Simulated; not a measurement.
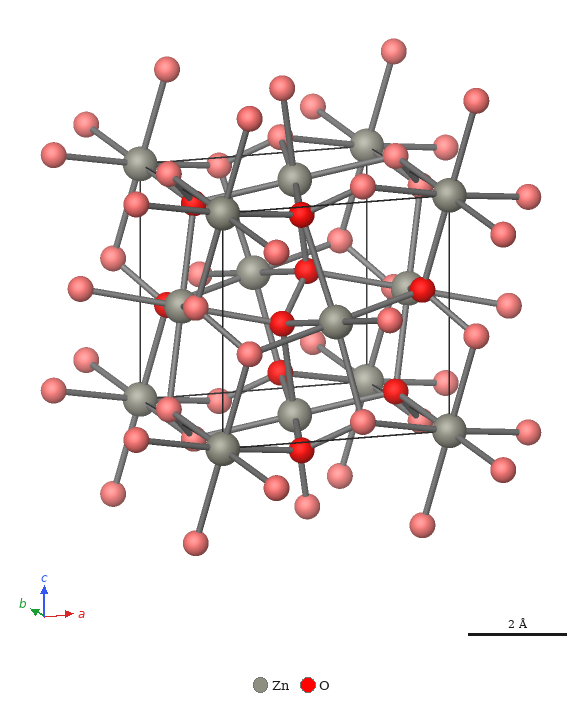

The structure (ball-and-stick view of the cell of the calculation, seen slightly off an axis; neighbours outside the cell are drawn fainter). Near neighbours in the crystal (not all of them lie inside the picture): Zn has 6 O at 1.95 to 2.33 Å; O has 1 O at 1.49 to 1.51 Å and 3 Zn at 1.95 to 2.33 Å.

# Single-point calculation of ZnO2

ZnO2 (P1, 12 atoms in the cell), computed with DFT PBE, scalar-relativistic, plane waves, PAW, PAW set soft_1, no spin polarisation.

The structure derives from a Materials Project entry. Figures and captions count atoms from 1; the log counts them from 0 in places.

Input file
```yaml
crystal:
  lattice:
    - [4.9482654071, 0.0, 0.0]
    - [0.0, 4.9482654071, 0.0]
    - [0.0, 0.0, 4.9482654071]
  atoms:
    - { symbol: Zn, position: [0.0, 0.5, 0.5] }
    - { symbol: Zn, position: [0.5, 0.5, 0.0] }
    - { symbol: Zn, position: [0.5, 0.0, 0.5] }
    - { symbol: Zn, position: [0.0, 0.0, 0.0] }
    - { symbol: O, position: [0.3798771994, 0.0871213371, 0.9458801264] }
    - { symbol: O, position: [0.0871213371, 0.9128786629, 0.4128786629] }
    - { symbol: O, position: [0.9128786629, 0.4128786629, 0.0871213371] }
    - { symbol: O, position: [0.5871213371, 0.5871213371, 0.5871213371] }
    - { symbol: O, position: [0.4128786629, 0.4128786629, 0.4128786629] }
    - { symbol: O, position: [0.0871213371, 0.5871213371, 0.9128786629] }
    - { symbol: O, position: [0.9128786629, 0.0871213371, 0.5871213371] }
    - { symbol: O, position: [0.5871213371, 0.9128786629, 0.0871213371] }
basis:
  ecutwfc: 420
kpoints:
  mp_grid: { grid: [6, 6, 6] }
hamiltonian:
  xc: pbe
  pseudopotentials: { kind: paw, paw: { folder: soft_1 } }
scf:
  occupations: { method: gaussian, width: 0.05 }
output:
  forces: true
  stress: true
  eigenvalues: true
  write_density: true
  write_potential: true
  elf: true
  volumetric_format: npy
```

Hardware: 4 threads of Arm Neoverse N1, 98 GiB of memory available, shared host.

Launched with:
```bash
dft run input.yaml --threads 4 --pin off --max-ram 8192MiB --backend cpu --events-out ev --progress --plain --runs-dir out
```

The program's output
```
Engine: dft, aarch64-unknown-linux-gnu
Pseudopotentials: kind: paw
Pseudopotential: Zn, paw, valence charge 12, recommended cutoff 420 eV (normal), [file]
Pseudopotential: O, paw, valence charge 6, recommended cutoff 420 eV (normal), [file]
Functional definition: PBE
  parameter kappa = 0.804
  parameter beta = 0.06672455060314922
  exchange = pbe_x(kappa = kappa, mu = beta*pi^2/3)
  correlation = pbe_c(beta = beta)
Crystal: 12 atoms, lattice volume = 121.160 Å³
Basis set: ecut = 420 eV, 2373 PW (Γ), exchange–correlation on 72×72×72 points (8 copies of the dense FFT grid, shifted against one another)
Bands: 60, of which v1, the nominal top of the filled ones, is band 48 counted from 1 (47 counted from 0)
Symmetry: 1 space group operations
Space group: P1 (ITA 1), of the structure as read, at distance tolerance 4.9e-5 Å
k-points: 112 of 216 (time reversal used)
Non-local potential: Zn, projectors of the file, l = 0: 2, l = 1: 2, l = 2: 3, l = 3: 1
Non-local potential: O, projectors of the file, l = 0: 2, l = 1: 2, l = 2: 1
PAW form: soft (Blöchl's): semilocal exchange-correlation on the pseudo side does not see the compensation charge
PAW one-centre angular grid: Zn, 590 points (default); XC on 64 Gauss nodes
PAW one-centre angular grid: O, 110 points (default); XC on 64 Gauss nodes
Initial density: superposition of atomic densities (chi_scale 0.1, normalization cell, long waves kept (reshape's long-wave potential 0.02 eV rms))
Initial wavefunctions: pseudopotential atomic-orbital guess
Functional: x = pbe(κ = 0.804, μ = 0.2195149727645171), c = pbe(β = 0.06672455060314922)
SCF iter   1: F=—  HF=-17811.836742 eV  |F-HF|=—  |Δ(HF+E_count)|=         —  Δρ=1.72e-1  dr2=2.06e1  ethr=3.10e-3  ⟨swp⟩=6.2  Hψ=25932  notcnv=0  defer=52
preconditioner: auto → Resta (q_TF=auto, 2.624 Å⁻¹)  ε∞=6.0  [insulator: Δε(μ)=2.129 eV  Ē_g=14.718 eV  σ=0.050 eV  W_gap=1.00  n_scr=32 (ndim 8)  ℏωp=33.1 eV  f_vac=0.000  D(μ)=0.00/eV (n_scr^D=0)  ε∞_Penn≈6.0]
SCF iter   2: F=—  HF=-17805.571218 eV  |F-HF|=—  |Δ(HF+E_count)|=    6.27e0  Δρ=6.16e-2  dr2=2.63e0  ethr=3.10e-3  ⟨swp⟩=3.0  Hψ=13704  notcnv=0  defer=596
SCF iter   3: F=—  HF=-17804.365434 eV  |F-HF|=—  |Δ(HF+E_count)|=    1.21e0  Δρ=2.89e-2  dr2=7.05e-1  ethr=2.74e-3  ⟨swp⟩=2.0  Hψ=12346  notcnv=0  defer=636
SCF iter   4: F=—  HF=-17804.209213 eV  |F-HF|=—  |Δ(HF+E_count)|=   1.56e-1  Δρ=1.19e-2  dr2=6.49e-2  ethr=7.35e-4  ⟨swp⟩=2.9  Hψ=11585  notcnv=0  defer=639
SCF iter   5: F=—  HF=-17804.255040 eV  |F-HF|=—  |Δ(HF+E_count)|=   4.58e-2  Δρ=2.41e-3  dr2=5.24e-3  ethr=6.76e-5  ⟨swp⟩=2.0  Hψ=12468  notcnv=0  defer=663
SCF iter   6: F=—  HF=-17804.254870 eV  |F-HF|=—  |Δ(HF+E_count)|=   1.70e-4  Δρ=9.88e-4  dr2=6.95e-4  ethr=5.46e-6  ⟨swp⟩=2.0  Hψ=10514  notcnv=0  defer=663
SCF iter   7: F=—  HF=-17804.255061 eV  |F-HF|=—  |Δ(HF+E_count)|=   1.91e-4  Δρ=5.53e-4  dr2=2.21e-4  ethr=7.24e-7  ⟨swp⟩=2.0  Hψ=10467  notcnv=0  defer=663
SCF iter   8: F=—  HF=-17804.255137 eV  |F-HF|=—  |Δ(HF+E_count)|=   7.55e-5  Δρ=1.42e-4  dr2=1.81e-5  ethr=2.31e-7  ⟨swp⟩=2.0  Hψ=10520  notcnv=0  defer=663
SCF iter   9: F=—  HF=-17804.255031 eV  |F-HF|=—  |Δ(HF+E_count)|=   1.06e-4  Δρ=2.35e-5  dr2=5.78e-7  ethr=1.89e-8  ⟨swp⟩=2.0  Hψ=11147  notcnv=0  defer=663
SCF iter  10: F=—  HF=-17804.255032 eV  |F-HF|=—  |Δ(HF+E_count)|=   9.47e-7  Δρ=1.40e-5  dr2=1.22e-7  ethr=1.04e-10  ⟨swp⟩=16.7  Hψ=54122  notcnv=0
SCF iter  11: F=-17804.255032 eV  HF=-17804.255032 eV  |F-HF|=3.35e-9  |Δ(HF+E_count)|=   4.35e-8  Δρ=5.10e-6  dr2=1.94e-8  ethr=1.04e-10  ⟨swp⟩=9.0  Hψ=45870  notcnv=0
SCF 1 converged in 11 iterations: F = -17804.255032 eV  dr2 = 1.94e-8
  greatest PAW one-centre occupation: 0.994 electrons in one spin orbital (limit 2), on the Zn atom at site 1 (counted from 0), in its partial waves of l = 2
```

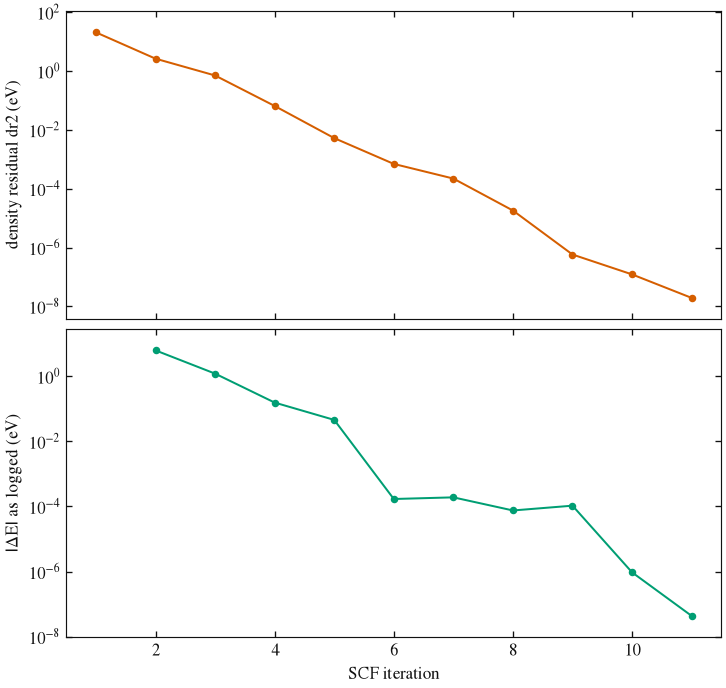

Convergence of the self-consistent field: density residual dr2 and size of the energy change against the SCF iteration. The residual falls at every step.

```
SCF converged after 11 iterations
Free energy (F): -17804.255032 eV
Harris-Foulkes:  -17804.255032 eV  (|F-HF|=3.35e-9)
Internal energy: -17804.255032 eV  (E = F + TS)
E sigma→0 (E₀):  -17804.255032 eV
Fermi energy:    9.245901 eV
--- Per-component energies (eV) ---
  E_band       = 108.293571
  E_kinetic    = 1916.624295
  E_local      = -9609.753945  (includes V_loc(G=0)·N_el)
  E_nonlocal   = 3728.800498
  E_hartree    = 3518.024909
  E_xc         = -876.466890
  E_vxc        = -921.913452  (∫ρ·V_xc dr)
  E_paw        = -8901.116117  (= ΣΔE_a)
  E_vpaw       = -2041.515958  (= ΣTr[D̂ρ^β])
  E_aug_tail   = 0.004795  (compensation charges beyond the density's cutoff)
  E_ewald      = -7580.372577
  E_smearing   = -0.000000  (= −TS)
  E_closure    = -0.000000  (closes the sum)
  Σ components = -17804.255032   (vs F -17804.255032, Δ=0.00e0)
--- Forces (eV/Å), atoms counted from 1 ---
  atom   1  Zn     0.02147182     0.01002369    -0.00403113
  atom   2  Zn    -0.04334700    -0.01986396     0.02959409
  atom   3  Zn    -0.06801973     0.02079859     0.09197789
  atom   4  Zn    -0.76994089    -0.18545841     0.13478903
  atom   5  O      1.78685254     0.16827442    -0.93789947
  atom   6  O     -0.10783694    -0.03794867     0.26618337
  atom   7  O     -0.19511069     0.06722329     0.00504225
  atom   8  O     -0.05119507     0.03118807     0.15420767
  atom   9  O      0.06999025    -0.05109677     0.10984056
  atom  10  O     -0.07025491    -0.06615315    -0.03665683
  atom  11  O     -0.13817884     0.00572315     0.01596929
  atom  12  O     -0.43443597     0.05729673     0.17098558
  max |Σ_I F_I| component: 6.96e-6 eV/Å
--- Stress (GPa, compression-positive) ---
        0.501785       1.039528      -0.417975
        1.039528       0.227923      -0.428734
       -0.417975      -0.428734       0.664000
  P = ⅓ Tr σ = 0.4646 GPa (4.646 kbar)
--- Band table (eV; the first three rows and the last of 112) ---
  k-point 0: bands = ["-13.9746", "-13.3316", "-13.2876", "-13.1527", "-7.8112", "-7.6842", "-7.6721", "-7.3610", "0.6200", "0.7039", "0.7159", "0.7952", "1.7539", "1.8437", "1.9175", "2.1901", "2.2377", "2.2639", "2.2968", "2.3455", "2.6104", "2.7044", "2.8415", "2.8470", "2.8681", "2.9038", "2.9522", "2.9811", "3.0183", "3.0335", "3.0662", "3.0760", "3.0950", "3.1207", "3.3864", "3.4910", "3.6076", "3.6497", "3.6793", "3.8854", "4.9457", "5.0451", "5.1868", "7.7609", "7.9123", "7.9964", "8.1838", "8.2374", "10.9151", "11.2418", "11.4540", "11.4986", "11.6610", "14.5074", "14.9283", "15.3514", "17.8759", "18.0239", "18.3372", "19.1871"]
  k-point 1: bands = ["-13.9291", "-13.3329", "-13.3198", "-13.1532", "-7.8071", "-7.6975", "-7.6691", "-7.3989", "0.6032", "0.6632", "0.7020", "0.7397", "1.6475", "1.7257", "1.8854", "2.1183", "2.2160", "2.2436", "2.3283", "2.3579", "2.4370", "2.6112", "2.7212", "2.8076", "2.8596", "2.8916", "2.9453", "3.0158", "3.0272", "3.0734", "3.1016", "3.1267", "3.1486", "3.1691", "3.4653", "3.5772", "3.6503", "3.8219", "3.9242", "4.1122", "5.1687", "5.2209", "5.3051", "7.6517", "7.7914", "7.9162", "7.9812", "8.2144", "10.5829", "11.2429", "11.4473", "11.6203", "11.9806", "14.4244", "14.8360", "15.2843", "17.7783", "18.0239", "18.2937", "18.3971"]
  k-point 2: bands = ["-13.8061", "-13.4444", "-13.3125", "-13.1490", "-7.7974", "-7.7250", "-7.6482", "-7.4887", "0.4923", "0.5242", "0.6497", "0.7307", "1.5275", "1.7174", "1.7686", "1.8811", "2.1765", "2.2167", "2.2404", "2.3543", "2.4479", "2.5953", "2.6323", "2.7117", "2.8638", "2.8751", "2.9398", "2.9965", "3.0273", "3.1019", "3.1177", "3.1744", "3.2660", "3.3209", "3.4873", "3.5746", "3.7247", "3.9408", "4.4154", "4.6199", "5.3547", "5.8946", "5.9495", "7.1467", "7.3604", "7.4196", "7.9694", "8.1658", "10.4720", "11.0546", "11.3921", "11.5757", "12.6865", "14.0723", "14.6625", "15.1783", "17.4134", "17.9428", "18.0979", "18.2465"]
  k-point 111: bands = ["-13.4490", "-13.4352", "-13.3728", "-13.2358", "-8.0101", "-7.8511", "-7.8055", "-7.7600", "0.5590", "0.6779", "0.6872", "0.8034", "1.3925", "1.4500", "1.4665", "1.5273", "1.5356", "1.5755", "1.6544", "1.6932", "2.8439", "2.8679", "2.9502", "2.9640", "2.9718", "2.9892", "3.0026", "3.0272", "3.0388", "3.0665", "3.0829", "3.1299", "4.0186", "4.0365", "4.0593", "4.0691", "5.5004", "5.5687", "5.6053", "5.7109", "5.8997", "6.0939", "6.1076", "6.1433", "6.1832", "6.2713", "6.3001", "6.4968", "11.4096", "11.6736", "11.6841", "11.7658", "14.0170", "14.4281", "14.5254", "14.8195", "15.0658", "15.2126", "15.2531", "15.6664"]
```

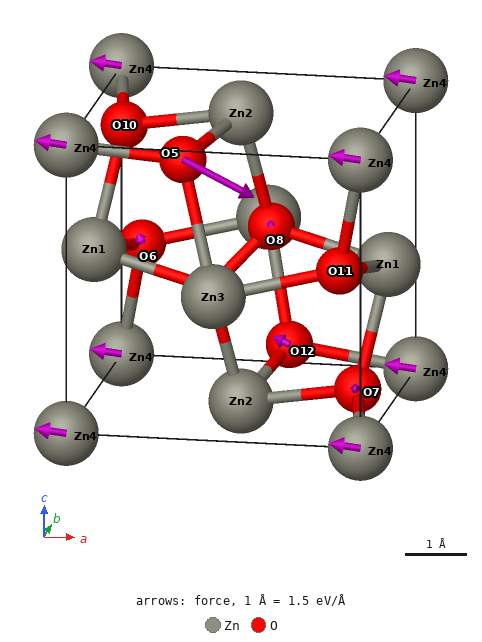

Forces on the atoms as pink arrows (ball-and-stick view of the cell of the calculation, seen slightly off an axis; atoms are numbered from 1 in the order of the input); the smallest are left out. The largest act on O5 (2.03 eV/Å); Zn4 (0.80 eV/Å). The geometry is not a stationary point of this energy.

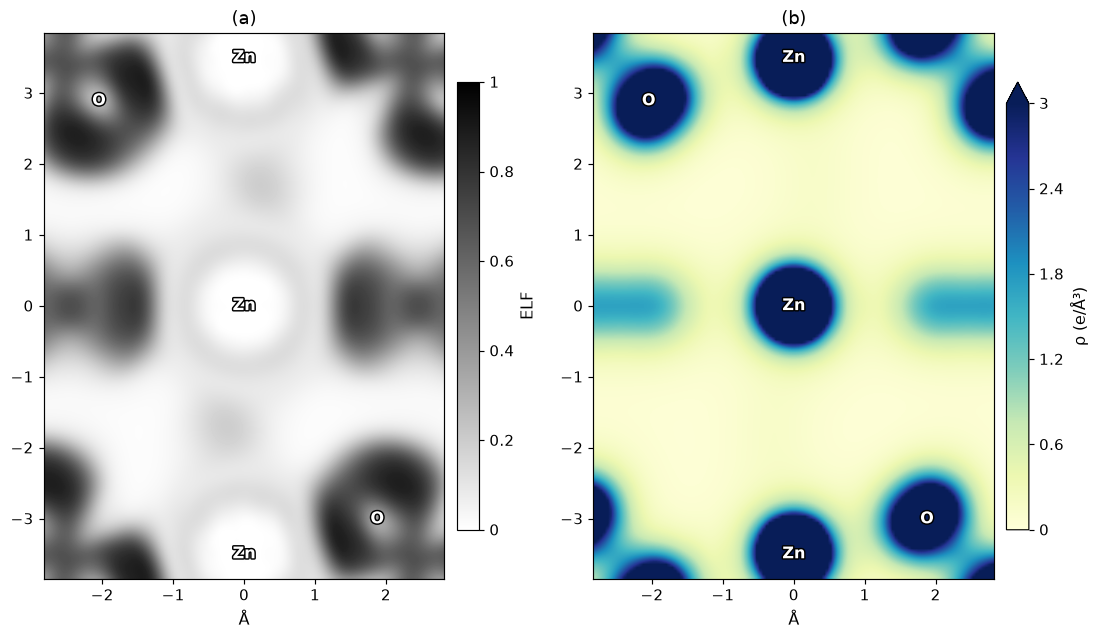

(a) electron localisation function; (b) valence pseudo-density on the (011) plane of the conventional cell. Atoms in the plane: Zn and O. Zn–O (1.95 Å): ρ is about 0.64 e/Å³ halfway; the ELF is about 0.25 at the midpoint. Zn–O (2.13 Å): ρ at the midpoint is about 0.43 e/Å³; the ELF is about 0.20 at the midpoint. Away from the nuclei the density in this plane falls to 0.03 e/Å³ at its lowest. The fields are those of the smooth PAW valence density.

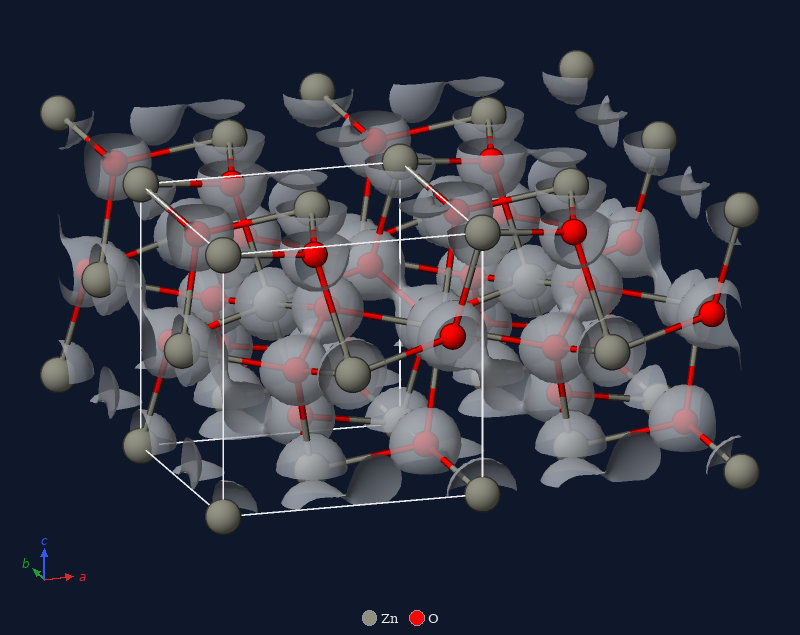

Isosurface of the valence electron density at 1.5 e/Å³ (grey), seen slightly off an axis. Sticks mark near contacts. The outline is the cell set on symmetry axes. At this value the density breaks into separate islands; it holds about 65 % of the electrons treated as valence. It is pinched off along the Zn–O (1.95 Å) and Zn–O (2.13 Å) contacts. On the grid the lowest density along these lines, outside the cores, is 1.7 e/Å³ (O–O, 1.49 Å), 0.62 e/Å³ (Zn–O, 1.95 Å) and 0.42 e/Å³ (Zn–O, 2.13 Å).

Summary

- outcome: converged
- space group (tolerance 0.01 Å): P1 (1)
- electrons treated: 96
- free energy: −17804.2550 eV
- Fermi energy: 9.246 eV
- gap on the k-point mesh: 2.02 eV
- pressure: 0.46 GPa
- largest force (length of the vector): 2.025 eV/Å
- wall time: 78 s (CPU time 5.1 min)
- peak memory: 0.83 GiB
